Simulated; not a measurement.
## Ni$_{2}$Si: field-gradient calculation (part 1 of 2)

System: Ni$_{2}$Si (12 atoms in the cell).
Method: DFT, PBEsol, plane-wave PAW, default files, scalar-relativistic, frozen cores, spin-polarised.

It belongs to a series of runs on one base structure; here: functional PBEsol at the relaxed positions. Figures and captions count atoms from 1; the log counts them from 0 in places.

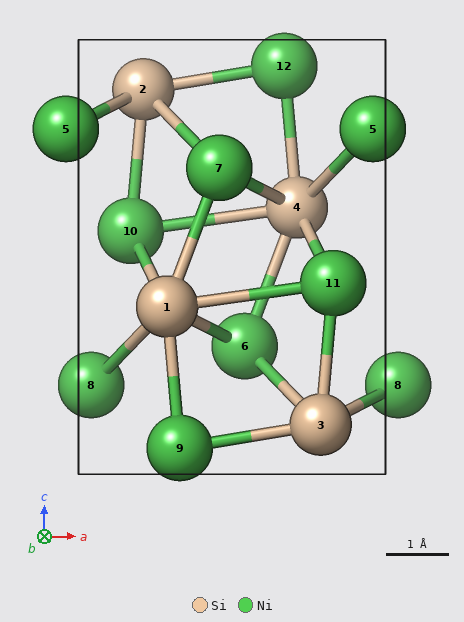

The input geometry (ball-and-stick view of the cell of the calculation, along the b axis; atoms are numbered from 1 in the order of the input).

### The input
```yaml
crystal:
  lattice:
    - [4.99, 0.0, 0.0]
    - [0.0, 3.72, 0.0]
    - [0.0, 0.0, 7.06]
  atoms:
    - { symbol: Si, position: [0.288751226, 0.25, 0.3858384806] }
    - { symbol: Si, position: [0.211248774, 0.75, 0.8858384806] }
    - { symbol: Si, position: [0.788751226, 0.25, 0.1141615194] }
    - { symbol: Si, position: [0.711248774, 0.75, 0.6141615194] }
    - { symbol: Ni, position: [0.95876131, 0.25, 0.7948133046], spin: 1.5 }
    - { symbol: Ni, position: [0.54123869, 0.75, 0.2948133046], spin: 1.5 }
    - { symbol: Ni, position: [0.45876131, 0.25, 0.7051866954], spin: 1.5 }
    - { symbol: Ni, position: [0.04123869, 0.75, 0.2051866954], spin: 1.5 }
    - { symbol: Ni, position: [0.3298016654, 0.25, 0.0603341543], spin: 1.5 }
    - { symbol: Ni, position: [0.1701983346, 0.75, 0.5603341543], spin: 1.5 }
    - { symbol: Ni, position: [0.8298016654, 0.25, 0.4396658457], spin: 1.5 }
    - { symbol: Ni, position: [0.6701983346, 0.75, 0.9396658457], spin: 1.5 }
magnetization:
  spin_polarized: true
kpoints:
  mp_grid: { grid: [9, 12, 6] }
scf:
  occupations: { method: fermi_dirac, width: 0.05 }
hamiltonian:
  xc: pbesol
  pseudopotentials: { kind: paw, frozen_core: stored }
output:
  forces: true
  stress: true
  populations: true
  efg: { quadrupole_moments_barn: { Ni: 0.162 } }
  write_density: true
  write_potential: true
  elf: true
  volumetric_format: npy
```

Hardware: 4 threads of Intel Xeon @ 2.90GHz (Ice Lake), 64 GiB of memory available, shared host.

Command:
```bash
dft run input.yaml --threads 4 --pin off --max-ram 8192MiB --backend cpu --events-out ev --progress --plain --runs-dir out
```

### Log
```
Warning: [file] the record states the generating functional pbe (its physics header spells it `PBE`), which answers neither for hamiltonian.xc's functional nor for the pbesol family's, and the run keeps its frozen core as the file was made (hamiltonian.pseudopotentials.frozen_core says where one is remade) — results may be inconsistent (PPs are generated against a specific XC)
Warning: [file] the record states the generating functional pbe (its physics header spells it `PBE`), which answers neither for hamiltonian.xc's functional nor for the pbesol family's, and the run keeps its frozen core as the file was made (hamiltonian.pseudopotentials.frozen_core says where one is remade) — results may be inconsistent (PPs are generated against a specific XC)
Engine: dft, x86_64-unknown-linux-gnu
Pseudopotentials: kind: paw
Pseudopotential: Si, paw, valence charge 4, recommended cutoff 420 eV (normal), Si.paw
Pseudopotential: Ni, paw, valence charge 18, recommended cutoff 420 eV (normal), Ni.paw
Functional definition: PBEsol
  exchange = pbesol_x
  correlation = pbesol_c
Crystal: 12 atoms, lattice volume = 131.053 Å³
Basis set: ecut = 420 eV, 2571 PW (Γ), exchange–correlation on 72×50×96 points (8 copies of the dense FFT grid, shifted against one another)
Bands: 104, of which v1, the nominal top of the filled ones, is band 80 counted from 1 (79 counted from 0)
Symmetry: 8 space group operations
Space group: Pnma (ITA 62), of the structure as read, at distance tolerance 5.1e-5 Å
Magnetic group: BNS 62.441 (UNI 539), of the structure as read, at distance tolerance 5.1e-5 Å
k-points: 140 of 648
Non-local potential: Si, projectors of the file, l = 0: 2, l = 1: 2, l = 2: 2
Non-local potential: Ni, projectors of the file, l = 0: 3, l = 1: 2, l = 2: 3, l = 3: 1
PAW form: soft (Blöchl's): semilocal exchange-correlation on the pseudo side does not see the compensation charge
PAW frozen core: Si, as the file was generated: the input asks for it (`frozen_core: stored`)
PAW frozen core: Ni, as the file was generated: the input asks for it (`frozen_core: stored`)
PAW one-centre angular grid: Si, 110 points (default); XC on 64 Gauss nodes
PAW one-centre angular grid: Ni, 590 points (default); XC on 64 Gauss nodes
Initial density: superposition of atomic densities (chi_scale 0.1, normalization cell)
Starting moments: Σ|m| = 12 μB on 8 of 12 sites
Initial wavefunctions: pseudopotential atomic-orbital guess
Functional: x = pbesol(κ = 0.804, μ = 0.12345679012345678), c = pbesol(β = 0.046)
SCF iter   1: F=—  HF=-48924.887187 eV  |F-HF|=—  |Δ(HF+E_count)|=         —  Δρ=1.85e-1 (↑1.85e-1 ↓1.05e-1)  dr2=6.77e0  dr2_m=2.47e1  M=1.577 μB ∫|m|=2.169 μB  β_m=0.30  ethr=3.10e-3  ⟨swp⟩=5.7  Hψ=104365  notcnv=0  defer=384
Mixer restart at iter 1: flushing history
preconditioner: auto → Kerker (q_TF=auto, 2.821 Å⁻¹)  [metal: Δε(μ)=0.003 eV  Ē_g=8.456 eV  σ=0.050 eV  W_gap=0.02  n_scr=52 (ndim 8)  ℏωp=31.8 eV  f_vac=0.000  D(μ)=6.72/eV (n_scr^D=60)]
spin=Collinear: Kerker preconditioning applied to the charge; magnetization (m = ρ↑ − ρ↓) channel mixes plain (no charge-response kernel on spin).
SCF iter   2: F=—  HF=-48922.652681 eV  |F-HF|=—  |Δ(HF+E_count)|=    2.23e0  Δρ=1.27e-1 (↑9.65e-2 ↓1.27e-1)  dr2=1.45e0  dr2_m=1.48e1  M=1.034 μB ∫|m|=1.481 μB  β_m=0.58  ethr=3.10e-3  ⟨swp⟩=2.0  Hψ=45609  notcnv=0  defer=3815
SCF iter   3: F=—  HF=-48931.255614 eV  |F-HF|=—  |Δ(HF+E_count)|=    8.60e0  Δρ=5.73e-2 (↑5.73e-2 ↓4.91e-2)  dr2=4.48e-1  dr2_m=3.30e0  M=0.437 μB ∫|m|=0.709 μB  β_m=0.79  ethr=9.07e-4  ⟨swp⟩=3.0  Hψ=56485  notcnv=0  defer=3852
SCF iter   4: F=—  HF=-48933.768799 eV  |F-HF|=—  |Δ(HF+E_count)|=    2.51e0  Δρ=2.64e-2 (↑2.64e-2 ↓2.61e-2)  dr2=2.77e0  dr2_m=9.72e-4  M=0.001 μB ∫|m|=0.053 μB  β_m=0.76  ethr=2.80e-4  ⟨swp⟩=3.0  Hψ=59205  notcnv=0  defer=3979
SCF iter   5: F=—  HF=-48933.336232 eV  |F-HF|=—  |Δ(HF+E_count)|=   4.33e-1  Δρ=1.53e-2 (↑1.48e-2 ↓1.53e-2)  dr2=7.74e-1  dr2_m=3.70e-3  M=0.013 μB ∫|m|=0.040 μB  β_m=0.55  ethr=2.80e-4  ⟨swp⟩=3.0  Hψ=56864  notcnv=0  defer=3990
SCF iter   6: F=—  HF=-48933.200015 eV  |F-HF|=—  |Δ(HF+E_count)|=   1.36e-1  Δρ=5.06e-3 (↑5.06e-3 ↓2.59e-3)  dr2=2.97e-2  dr2_m=2.81e-3  M=0.012 μB ∫|m|=0.029 μB  β_m=0.78  ethr=2.80e-4  ⟨swp⟩=3.0  Hψ=46673  notcnv=0  defer=4005
SCF iter   7: F=—  HF=-48933.208128 eV  |F-HF|=—  |Δ(HF+E_count)|=   8.11e-3  Δρ=3.33e-3 (↑6.57e-4 ↓3.33e-3)  dr2=9.36e-3  dr2_m=3.05e-3  M=-0.013 μB ∫|m|=0.021 μB  β_m=0.89  ethr=1.86e-5  ⟨swp⟩=2.0  Hψ=45503  notcnv=0  defer=3996
SCF iter   8: F=—  HF=-48933.212069 eV  |F-HF|=—  |Δ(HF+E_count)|=   3.94e-3  Δρ=4.34e-4 (↑4.34e-4 ↓3.86e-4)  dr2=6.61e-4  dr2_m=1.67e-6  M=-0.000 μB ∫|m|=0.001 μB  β_m=0.94  ethr=5.85e-6  ⟨swp⟩=2.0  Hψ=43340  notcnv=0  defer=3996
SCF iter   9: F=—  HF=-48933.211983 eV  |F-HF|=—  |Δ(HF+E_count)|=   8.53e-5  Δρ=7.43e-5 (↑5.98e-5 ↓7.43e-5)  dr2=1.81e-5  dr2_m=2.49e-7  M=-0.000 μB ∫|m|=0.000 μB  β_m=0.97  ethr=4.13e-7  ⟨swp⟩=2.2  Hψ=41189  notcnv=0  defer=3996
SCF iter  10: F=—  HF=-48933.211978 eV  |F-HF|=—  |Δ(HF+E_count)|=   5.71e-6  Δρ=1.96e-5 (↑1.72e-5 ↓1.96e-5)  dr2=1.37e-6  dr2_m=5.01e-9  M=-0.000 μB ∫|m|=0.000 μB  β_m=0.99  ethr=1.13e-8  ⟨swp⟩=2.2  Hψ=41438  notcnv=0  defer=3996
SCF iter  11: F=—  HF=-48933.211978 eV  |F-HF|=—  |Δ(HF+E_count)|=   2.12e-7  Δρ=1.98e-5 (↑1.97e-5 ↓1.98e-5)  dr2=1.56e-6  dr2_m=1.89e-10  M=-0.000 μB ∫|m|=0.000 μB  β_m=0.99  ethr=8.57e-10  ⟨swp⟩=1.7  Hψ=38988  notcnv=0  defer=3996
SCF iter  12: F=—  HF=-48933.211978 eV  |F-HF|=—  |Δ(HF+E_count)|=   2.01e-7  Δρ=3.32e-6 (↑3.29e-6 ↓3.32e-6)  dr2=4.75e-8  dr2_m=5.18e-12  M=-0.000 μB ∫|m|=0.000 μB  β_m=0.86  ethr=8.57e-10  ⟨swp⟩=2.2  Hψ=33592  notcnv=0  defer=3996
SCF iter  13: F=—  HF=-48933.211978 eV  |F-HF|=—  |Δ(HF+E_count)|=   2.44e-9  Δρ=5.20e-6 (↑5.20e-6 ↓5.17e-6)  dr2=1.10e-7  dr2_m=4.83e-13  M=0.000 μB ∫|m|=0.000 μB  β_m=0.93  ethr=2.97e-11  ⟨swp⟩=2.2  Hψ=43706  notcnv=0  defer=3996
SCF iter  14: F=-48933.211978 eV  HF=-48933.211978 eV  |F-HF|=8.80e-9  |Δ(HF+E_count)|=   6.60e-9  Δρ=1.55e-6 (↑1.54e-6 ↓1.55e-6)  dr2=9.87e-9  dr2_m=6.98e-13  M=0.000 μB ∫|m|=0.000 μB  ethr=2.97e-11  ⟨swp⟩=11.5  Hψ=196699  notcnv=0
SCF 1 converged in 14 iterations: F = -48933.211978 eV  dr2 = 9.87e-9
  greatest PAW one-centre occupation: 1.001 electrons in one spin orbital (limit 2), on the Ni atom at site 7 (counted from 0), in its partial waves of l = 1
```

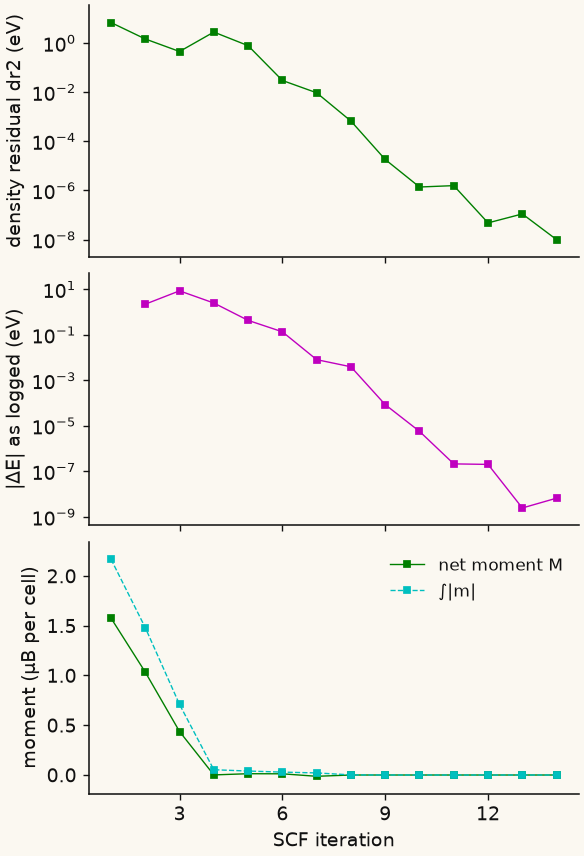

Convergence of the self-consistent field: density residual dr2, size of the energy change and magnetic moment against the SCF iteration. The residual falls unevenly and jumps up by a factor of two or more 2 times on the way down. The net moment goes from 1.6 to 0.0 μB per cell, and ∫|m| falls to zero.

```
WARN: the starting moments were not kept: the SCF closed with an absolute magnetisation of 8.7e-7 μB, where they sum to 12 μB in size (8 sites). That is at most 0.1 of that sum. Measured as dr2_m measures the in/out step, that magnetisation stands 1.5e-13 eV from none, at or under the dr2_threshold of 1.0e-7 eV: it is no larger than a step whose dr2_m would equal this threshold. The system may hold no moment; this SCF shows only that its start led to no more than that. To try another start: raise the starting moments (crystal.atoms[].spin, magnetization.per_species, magnetization.initial_magnetization, or on a non-collinear deck that types none of these the spinor_matrix: blocks that start its atoms; where the total moment is fixed, keep their sum and leave initial_magnetization as it is; typed ones take the place of any that the run laid by itself, positive ones on a crystal's lanthanoids without a Hubbard term where scf.initial_density.shell_occupations: [] is typed) or, if the notice of its spin-set hold's release reads "site moments contracting" or "site moments show no strong build", lengthen the hold (scf.mixing.spin_hold: { on: { confirm: 4 } }). Each may lead to a state that holds a moment. A second SCF, from the converged charge density, with the starting moments and any scf.initial_density.shell_occupations laid on it anew, would have followed, and was not run: the deck does not ask for one (magnetization.retry_lost_moments is false, the default). To let it run, set magnetization.retry_lost_moments: true and run the deck again, where that key's refused combinations let it; where memory then withholds it, that run's warning says so.
SCF converged after 14 iterations
Magnetization: 0.0000 μB (80.0000 up, 80.0000 down)
Absolute magnetization: 0.0000 μB (∫|ρ↑−ρ↓|, with the PAW one-centre terms)
Spin contamination: 0.0000 ħ² per cell (⟨S²⟩ above its minimum at these occupations)
Per-site moments (μB) at R_I (Å): [(-1.7756011670949227e-8, 0.9517084271019057), (-1.775601188476864e-8, 0.9517084271019057), (-1.775601165159622e-8, 0.9517084271019057), (-1.7756011884322627e-8, 0.9517084271019063), (1.0458244160626807e-7, 0.9638707214379246), (1.0458244170096161e-7, 0.9638707214379246), (1.0458244180897334e-7, 0.9638707214379248), (1.0458244127961679e-7, 0.9638707214379246), (7.253919006389008e-8, 0.9517084271019057), (7.253918996669969e-8, 0.9517084271019057), (7.253919002619185e-8, 0.9517084271019057), (7.253918954879713e-8, 0.9517084271019063)]
Free energy (F): -48933.211978 eV
Harris-Foulkes:  -48933.211978 eV  (|F-HF|=8.80e-9)
Internal energy: -48933.165507 eV  (E = F + TS)
E sigma→0 (E₀):  -48933.188742 eV
Entropy (-TS):   -0.046471 eV (-3.873 meV/atom)
Fermi energy:    17.080914 eV
--- Per-component energies (eV) ---
  E_band       = -2305.996089
  E_kinetic    = 2460.189247
  E_local      = -31715.019782  (includes V_loc(G=0)·N_el)
  E_nonlocal   = 5184.402719
  E_hartree    = 13536.894650
  E_xc         = -907.699346
  E_vxc        = -1079.480218  (∫ρ·V_xc dr)
  E_paw        = -14771.898168  (= ΣΔE_a)
  E_vpaw       = -4229.874981  (= ΣTr[D̂ρ^β])
  E_aug_tail   = 0.004130  (compensation charges beyond the density's cutoff)
  E_ewald      = -22720.038957
  E_smearing   = -0.046471  (= −TS)
  E_closure    = -0.000000  (closes the sum)
  Σ components = -48933.211978   (vs F -48933.211978, Δ=0.00e0)
--- Forces (eV/Å), atoms counted from 1 ---
  atom   1  Si    -0.01407516     0.00000000     0.00300278
  atom   2  Si     0.01407516     0.00000000     0.00300278
  atom   3  Si    -0.01407516     0.00000000    -0.00300278
  atom   4  Si     0.01407516     0.00000000    -0.00300278
  atom   5  Ni    -0.00133034     0.00000000    -0.01239367
  atom   6  Ni     0.00133034     0.00000000    -0.01239367
  atom   7  Ni    -0.00133034     0.00000000     0.01239367
  atom   8  Ni     0.00133034     0.00000000     0.01239367
  atom   9  Ni     0.00322147     0.00000000    -0.01495369
  atom  10  Ni    -0.00322147    -0.00000000    -0.01495369
  atom  11  Ni     0.00322147     0.00000000     0.01495369
  atom  12  Ni    -0.00322147     0.00000000     0.01495369
  max |Σ_I F_I| component: 3.47e-18 eV/Å
--- Stress (GPa, compression-positive) ---
       -5.694801       0.000000       0.000000
        0.000000      -5.448795       0.000000
        0.000000       0.000000      -5.600914
  P = ⅓ Tr σ = -5.5815 GPa (-55.815 kbar)
```

Timing: the run behind this (12 atoms in its input) needed 96 s of wall time on 4 threads of Intel Xeon Platinum 8375C (Ice Lake). The machine was shared, so the time is rough. The program was a development build.
